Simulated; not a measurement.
**Single-point calculation, with input and output: GdNi2B2C (part 1 of 2)**

System: GdNi2B2C (6 atoms in the cell).
Method: DFT PBE, scalar-relativistic, plane waves, PAW, spin-polarised.

The structure derives from a Materials Project entry. Figures and captions count atoms from 1; the log counts them from 0 in places.

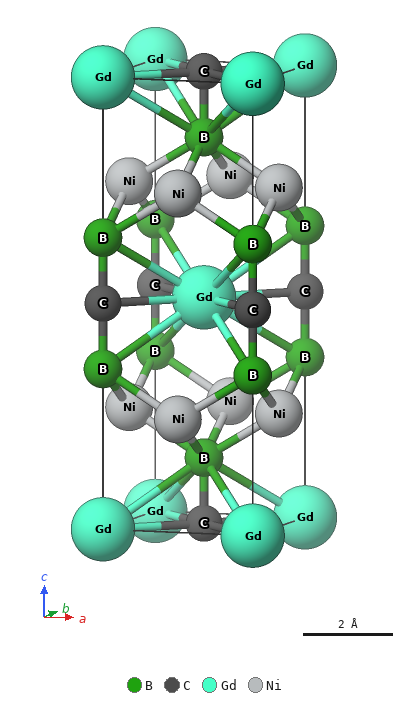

Figure 1. The structure (ball-and-stick view of the cell 2 times as large as that of the calculation, set on its symmetry axes, seen slightly off an axis). An atom can appear more than once, as a periodic image.

### Results in brief

| quantity | value |
| --- | --- |
| outcome | converged |
| space group (tolerance 0.01 Å) | I4/mmm (139) |
| electrons treated | 64 |
| free energy | −21577.4485 eV |
| Fermi energy | 15.340 eV |
| gap on the k-point mesh | none (metallic) |
| net moment of the cell | 7.07 μB |
| integrated absolute moment | 7.19 μB |
| pressure | −1.69 GPa |
| largest force (length of the vector) | 0.047 eV/Å |
| hardware | 8 threads of Intel Xeon (Granite Rapids), 32 GiB of memory available, shared host |
| wall time | 4 s (CPU time 27 s) |
| peak memory | 0.71 GiB |

The electronic state found may not be the lowest one.

### The input
```yaml
crystal:
  lattice:
    - [-1.79861628, 1.79861628, 5.16332295]
    - [1.79861628, -1.79861628, 5.16332295]
    - [1.79861628, 1.79861628, -5.16332295]
  atoms:
    - { symbol: B, position: [0.354715, 0.354715, 0.0] }
    - { symbol: B, position: [0.645285, 0.645285, 0.0] }
    - { symbol: C, position: [0.5, 0.5, 0.0] }
    - { symbol: Gd, position: [0.0, 0.0, 0.0], spin: 7.0 }
    - { symbol: Ni, position: [0.75, 0.25, 0.5], spin: 0.8 }
    - { symbol: Ni, position: [0.25, 0.75, 0.5], spin: 0.8 }
basis:
  ecutwfc: 420
kpoints:
  mp_grid: { grid: [8, 8, 8] }
hamiltonian:
  xc: pbe
scf:
  occupations: { method: gaussian, width: 0.1 }
  lower_state_search: "off"
output:
  forces: true
  stress: true
  eigenvalues: true
  populations: true
  hubbard: { sites: [{ species: Gd, l: f }] }
magnetization:
  spin_polarized: true
```

Run as:
```bash
dft run input.yaml --threads 8 --pin off --max-ram 14336MiB --backend cpu --events-out ev --progress --plain --runs-dir out
```

### Log
```
basis.fft_grid_basis auto: the FFT boxes are laid along the combinations [[1, 0, 1], [0, 1, 1], [0, 0, 1]] of the cell's own vectors, 3.597, 3.597 and 5.756 Å long. The dense box has 25×25×40 points. Along the cell's own vectors, as sized, it would have 40×40×40, 2.56 times as many. Of the 16 symmetry operations that the crystal satisfies within crystal.symmetry.tolerance (time reversal apart; of a slab, those that keep its plane) the dense box along the cell's own vectors carries 16, and the one as laid loses 12 of those. basis.fft_grid_basis: typed keeps the cell's own vectors: state it where this run's energies or levels are differenced outside the engine with another run's, or held beside a run that keeps those vectors.
Gd: projections on atomic orbitals take those of the free atom [Kr 4d10] 4f7 5s2 5p6 5d1 6s2, of charge +0.00 (hamiltonian.pseudopotentials.projection_atoms); the dataset's partial waves leave at most 2.5e-4 of an orbital's norm unspanned inside its sphere
Engine: dft, x86_64-unknown-linux-gnu
Pseudopotentials: kind: paw
Pseudopotential: B, paw, valence charge 3, recommended cutoff 420 eV (normal), B.paw
Pseudopotential: C, paw, valence charge 4, recommended cutoff 420 eV (normal), C.paw
Pseudopotential: Gd, paw, valence charge 18, recommended cutoff 420 eV (normal), Gd.paw
Pseudopotential: Ni, paw, valence charge 18, recommended cutoff 420 eV (normal), Ni.paw
Functional definition: PBE
  parameter kappa = 0.804
  parameter beta = 0.06672455060314922
  exchange = pbe_x(kappa = kappa, mu = beta*pi^2/3)
  correlation = pbe_c(beta = beta)
Crystal: 6 atoms, lattice volume = 66.814 Å³
Basis set: ecut = 420 eV, 1309 PW (Γ), FFT grids on a1+a3, a2+a3, a3, exchange–correlation on 50×50×80 points (8 copies of the dense FFT grid, shifted against one another)
Bands: 44, of which v1, the nominal top of the filled ones, is band 32 counted from 1 (31 counted from 0)
Symmetry: 16 space group operations
Space group: I4/mmm (ITA 139), of the structure as read, at distance tolerance 4.1e-5 Å
Magnetic group: BNS 139.531 (UNI 1191), of the structure as read, at distance tolerance 4.1e-5 Å
k-points: 59 of 512
Non-local potential: B, projectors of the file, l = 0: 2, l = 1: 2, l = 2: 1
Non-local potential: C, projectors of the file, l = 0: 2, l = 1: 2, l = 2: 1
Non-local potential: Gd, projectors of the file, l = 0: 3, l = 1: 2, l = 2: 2, l = 3: 3
Non-local potential: Ni, projectors of the file, l = 0: 3, l = 1: 2, l = 2: 3, l = 3: 1
PAW form: soft (Blöchl's): semilocal exchange-correlation on the pseudo side does not see the compensation charge
PAW one-centre angular grid: B, 110 points (default); XC on 64 Gauss nodes
PAW one-centre angular grid: C, 110 points (default); XC on 64 Gauss nodes
PAW one-centre angular grid: Gd, 590 points (default); XC on 64 Gauss nodes
PAW one-centre angular grid: Ni, 590 points (default); XC on 64 Gauss nodes
Initial density: superposition of atomic densities (chi_scale 0.1, normalization cell, long waves kept (reshape's long-wave potential 0.02 eV rms))
Starting moments: Σ|m| = 8.6 μB on 3 of 6 sites
Initial wavefunctions: pseudopotential atomic-orbital guess
Functional: x = pbe(κ = 0.804, μ = 0.2195149727645171), c = pbe(β = 0.06672455060314922)
SCF iter   1: F=—  HF=-21577.670424 eV  |F-HF|=—  |Δ(HF+E_count)|=         —  Δρ=2.37e-1 (↑2.37e-1 ↓1.90e-1)  dr2=1.19e2  dr2_m=4.69e0  M=6.269 μB ∫|m|=6.544 μB  β_m=0.30  ethr=3.10e-3  ⟨swp⟩=5.9  Hψ=18576  notcnv=0  defer=11
preconditioner: auto → Kerker (q_TF=auto, 2.709 Å⁻¹)  [metal: Δε(μ)=0.000 eV  Ē_g=8.963 eV  σ=0.100 eV  W_gap=0.00  n_scr=24 (ndim 8)  ℏωp=30.8 eV  f_vac=0.000  D(μ)=21.14/eV (n_scr^D=480)]
spin=Collinear: Kerker preconditioning applied to the charge; magnetization (m = ρ↑ − ρ↓) channel mixes plain (no charge-response kernel on spin).
SCF iter   2: F=—  HF=-21599.235950 eV  |F-HF|=—  |Δ(HF+E_count)|=    2.16e1  Δρ=5.39e-1 (↑5.39e-1 ↓3.32e-1)  dr2=4.91e2  dr2_m=1.91e1  M=1.250 μB ∫|m|=1.710 μB  β_m=0.30  ethr=3.10e-3  ⟨swp⟩=4.4  Hψ=15101  notcnv=1  defer=249
SCF iter   3: F=—  HF=-21576.110494 eV  |F-HF|=—  |Δ(HF+E_count)|=    2.31e1  Δρ=2.11e-1 (↑2.11e-1 ↓1.23e-1)  dr2=1.36e1  dr2_m=1.45e1  M=6.063 μB ∫|m|=6.276 μB  β_m=0.30  ethr=3.10e-3  ⟨swp⟩=4.5  Hψ=13962  notcnv=0  defer=453
SCF iter   4: F=—  HF=-21576.064843 eV  |F-HF|=—  |Δ(HF+E_count)|=   4.57e-2  Δρ=1.91e-1 (↑1.53e-1 ↓1.91e-1)  dr2=2.70e0  dr2_m=1.75e1  M=7.313 μB ∫|m|=7.459 μB  β_m=0.30  ethr=3.10e-3  ⟨swp⟩=3.4  Hψ=10435  notcnv=0  defer=394
SCF iter   5: F=—  HF=-21576.772125 eV  |F-HF|=—  |Δ(HF+E_count)|=   7.07e-1  Δρ=1.28e-1 (↑1.16e-1 ↓1.28e-1)  dr2=1.41e0  dr2_m=8.67e0  M=7.279 μB ∫|m|=7.466 μB  β_m=0.30  ethr=3.10e-3  ⟨swp⟩=2.8  Hψ=9280  notcnv=0  defer=448
SCF iter   6: F=—  HF=-21577.042399 eV  |F-HF|=—  |Δ(HF+E_count)|=   2.70e-1  Δρ=9.83e-2 (↑8.10e-2 ↓9.83e-2)  dr2=7.27e-1  dr2_m=4.82e0  M=7.245 μB ∫|m|=7.400 μB  β_m=0.30  ethr=2.20e-3  ⟨swp⟩=2.2  Hψ=7855  notcnv=0  defer=462
SCF iter   7: F=—  HF=-21577.264035 eV  |F-HF|=—  |Δ(HF+E_count)|=   2.22e-1  Δρ=7.43e-2 (↑5.52e-2 ↓7.43e-2)  dr2=6.00e-1  dr2_m=2.50e0  M=7.231 μB ∫|m|=7.387 μB  β_m=0.30  ethr=1.14e-3  ⟨swp⟩=2.0  Hψ=6507  notcnv=0  defer=451
SCF iter   8: F=—  HF=-21577.353864 eV  |F-HF|=—  |Δ(HF+E_count)|=   8.98e-2  Δρ=5.25e-2 (↑3.83e-2 ↓5.25e-2)  dr2=1.89e-1  dr2_m=1.26e0  M=7.218 μB ∫|m|=7.381 μB  β_m=0.30  ethr=9.38e-4  ⟨swp⟩=2.1  Hψ=5701  notcnv=0  defer=451
Mixer restart at iter 8: flushing history
spin-set hold released at iteration 8 (site moments contracting): the magnetisation degrees of freedom join the quasi-Newton model from the next iteration; the mixer history was flushed
SCF iter   9: F=—  HF=-21577.389264 eV  |F-HF|=—  |Δ(HF+E_count)|=   3.54e-2  Δρ=3.43e-2 (↑3.09e-2 ↓3.43e-2)  dr2=4.71e-2  dr2_m=6.41e-1  M=7.184 μB ∫|m|=7.347 μB  β_m=0.65  ethr=2.95e-4  ⟨swp⟩=2.5  Hψ=7845  notcnv=0  defer=450
SCF iter  10: F=—  HF=-21577.747257 eV  |F-HF|=—  |Δ(HF+E_count)|=   3.58e-1  Δρ=3.97e-2 (↑2.81e-2 ↓3.97e-2)  dr2=2.39e0  dr2_m=2.19e-2  M=7.128 μB ∫|m|=7.247 μB  β_m=0.46  ethr=7.36e-5  ⟨swp⟩=3.7  Hψ=12192  notcnv=0  defer=450
SCF iter  11: F=—  HF=-21577.455861 eV  |F-HF|=—  |Δ(HF+E_count)|=   2.91e-1  Δρ=6.94e-3 (↑6.94e-3 ↓3.47e-3)  dr2=4.81e-2  dr2_m=2.52e-3  M=7.121 μB ∫|m|=7.268 μB  β_m=0.39  ethr=7.36e-5  ⟨swp⟩=3.0  Hψ=12144  notcnv=0  defer=446
SCF iter  12: F=—  HF=-21577.448457 eV  |F-HF|=—  |Δ(HF+E_count)|=   7.40e-3  Δρ=2.57e-3 (↑1.77e-3 ↓2.57e-3)  dr2=4.40e-3  dr2_m=2.50e-3  M=7.113 μB ∫|m|=7.253 μB  β_m=0.69  ethr=7.36e-5  ⟨swp⟩=2.0  Hψ=7784  notcnv=0  defer=446
SCF iter  13: F=—  HF=-21577.448143 eV  |F-HF|=—  |Δ(HF+E_count)|=   3.13e-4  Δρ=1.52e-3 (↑8.31e-4 ↓1.52e-3)  dr2=4.65e-4  dr2_m=8.13e-4  M=7.091 μB ∫|m|=7.221 μB  β_m=0.85  ethr=6.88e-6  ⟨swp⟩=2.0  Hψ=6947  notcnv=0  defer=446
SCF iter  14: F=—  HF=-21577.448528 eV  |F-HF|=—  |Δ(HF+E_count)|=   3.85e-4  Δρ=8.92e-4 (↑8.92e-4 ↓3.98e-4)  dr2=9.77e-4  dr2_m=4.74e-5  M=7.072 μB ∫|m|=7.195 μB  β_m=0.92  ethr=7.27e-7  ⟨swp⟩=2.0  Hψ=7791  notcnv=0  defer=446
SCF iter  15: F=—  HF=-21577.448448 eV  |F-HF|=—  |Δ(HF+E_count)|=   7.98e-5  Δρ=2.25e-4 (↑2.25e-4 ↓1.60e-4)  dr2=1.90e-5  dr2_m=1.59e-5  M=7.069 μB ∫|m|=7.189 μB  β_m=0.96  ethr=7.27e-7  ⟨swp⟩=1.9  Hψ=6369  notcnv=0  defer=446
SCF iter  16: F=—  HF=-21577.448452 eV  |F-HF|=—  |Δ(HF+E_count)|=   3.11e-6  Δρ=1.12e-4 (↑2.88e-5 ↓1.12e-4)  dr2=7.38e-6  dr2_m=1.46e-6  M=7.067 μB ∫|m|=7.186 μB  β_m=0.91  ethr=2.97e-8  ⟨swp⟩=2.0  Hψ=8324  notcnv=0  defer=446
SCF iter  17: F=—  HF=-21577.448451 eV  |F-HF|=—  |Δ(HF+E_count)|=   7.77e-8  Δρ=7.21e-5 (↑7.21e-5 ↓6.06e-5)  dr2=1.00e-5  dr2_m=1.09e-7  M=7.066 μB ∫|m|=7.185 μB  β_m=0.95  ethr=1.15e-8  ⟨swp⟩=2.0  Hψ=7483  notcnv=0  defer=446
SCF iter  18: F=—  HF=-21577.448451 eV  |F-HF|=—  |Δ(HF+E_count)|=   5.79e-7  Δρ=3.12e-5 (↑3.12e-5 ↓2.64e-5)  dr2=1.89e-6  dr2_m=8.84e-9  M=7.066 μB ∫|m|=7.185 μB  β_m=0.69  ethr=1.15e-8  ⟨swp⟩=1.0  Hψ=4751  notcnv=0  defer=446
iter 19 met the thresholds in force, and the SCF goes on: an eigenvalue changes by 0.97 meV, over its tolerance of 0.50 meV (output.eigenvalues, Limitations)
SCF iter  19: F=-21577.448451 eV  HF=-21577.448451 eV  |F-HF|=4.73e-8  |Δ(HF+E_count)|=   1.45e-7  Δρ=5.75e-6 (↑5.75e-6 ↓4.05e-6)  dr2=4.41e-8  dr2_m=1.08e-9  M=7.066 μB ∫|m|=7.185 μB  β_m=0.65  ethr=1.56e-10  ⟨swp⟩=11.1  Hψ=25362  notcnv=0
iter 20 met the thresholds in force, and the SCF goes on: an eigenvalue changes by 0.61 meV, over its tolerance of 0.50 meV (output.eigenvalues, Limitations)
SCF iter  20: F=-21577.448451 eV  HF=-21577.448451 eV  |F-HF|=1.94e-8  |Δ(HF+E_count)|=   3.25e-9  Δρ=2.87e-6 (↑2.74e-6 ↓2.87e-6)  dr2=2.10e-8  dr2_m=2.74e-10  M=7.066 μB ∫|m|=7.185 μB  β_m=1.00  ethr=6.89e-11  ⟨swp⟩=2.3  Hψ=15827  notcnv=0
Mixer restart at iter 20: flushing history
SCF iter  21: F=-21577.448449 eV  HF=-21577.448451 eV  |F-HF|=2.08e-6  |Δ(HF+E_count)|=   1.77e-7  Δρ=3.12e-5 (↑2.53e-5 ↓3.12e-5)  dr2=2.09e-6  dr2_m=9.55e-9  M=7.066 μB ∫|m|=7.185 μB  β_m=1.00  ethr=3.28e-11  ⟨swp⟩=2.8  Hψ=8996  notcnv=0  κ⁻¹=1.0e0(r=1)
SCF iter  22: F=-21577.448451 eV  HF=-21577.448451 eV  |F-HF|=1.12e-8  |Δ(HF+E_count)|=   1.77e-7  Δρ=2.29e-6 (↑2.23e-6 ↓2.29e-6)  dr2=1.16e-8  dr2_m=8.91e-11  M=7.066 μB ∫|m|=7.185 μB  ethr=3.28e-11  ⟨swp⟩=2.3  Hψ=18344  notcnv=0
SCF 1 converged in 22 iterations: F = -21577.448451 eV  dr2 = 1.16e-8
  greatest PAW one-centre occupation: 1.000 electrons in one spin orbital (limit 2), on the Ni atom at site 5 (counted from 0), in its partial waves of l = 1
```
